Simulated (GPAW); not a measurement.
# Bands of LiHF₂ along high-symmetry lines

LiHF₂ in the trigonal space group R3̄m, with a = 2.934 Å and c = 13.100 Å. These bands were computed with LDA in GPAW (a plane-wave cutoff of 600 eV). Dots are the computed points. Zero is the top of the valence band.

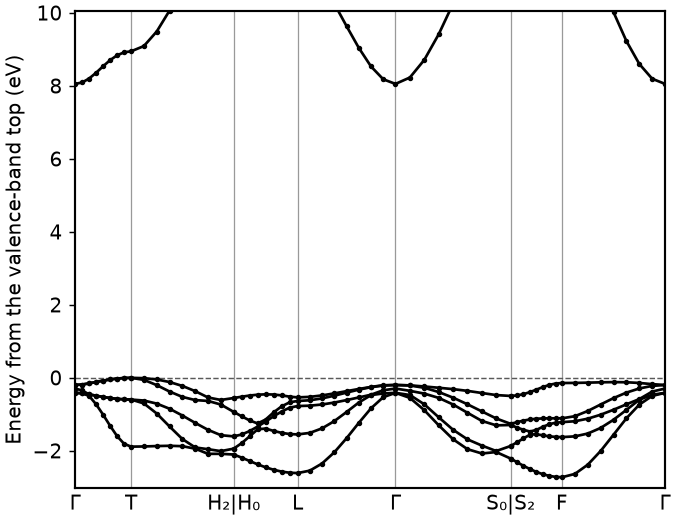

Along this path the valence-band top lies at T and the conduction-band bottom at Γ. That makes an indirect gap of 8.06 eV. Vertical transitions start at 8.25 eV, at Γ. The uppermost set of filled bands, five in number, spans 2.7 eV on these lines. Gaps from LDA tend to fall short of measured ones, often by a third or more. The run says nothing on whether this crystal structure is the stable one.

| point | highest filled (eV) | lowest empty (eV) | difference (eV) |
| --- | --- | --- | --- |
| Γ | −0.20 | 8.06 | 8.25 |
| T | 0.00 | 8.95 | 8.95 |
| H₂ | −0.55 | 13.81 | 14.36 |
| H₀ | −0.55 | 13.81 | 14.36 |
| L | −0.54 | 11.52 | 12.05 |
| S₀ | −0.50 | 14.02 | 14.51 |
| S₂ | −0.50 | 14.02 | 14.51 |
| F | −0.14 | 13.42 | 13.56 |

Some of these levels lie outside the frame of the plot.

Wall times in the study that this comes from, which may hold more runs than are used here (GPAW, LDA, LiHF2, 4 atoms, cutoff 600 eV), all on 4 MPI ranks of Arm Neoverse V1, shared host:

| run | k-mesh | wall time |
| --- | --- | --- |
| SCF | 10×10×10 | 24 s |
| bands | – | 12 s |

Each time is that of one step. Some steps read the files of earlier runs, which need not all be listed here.
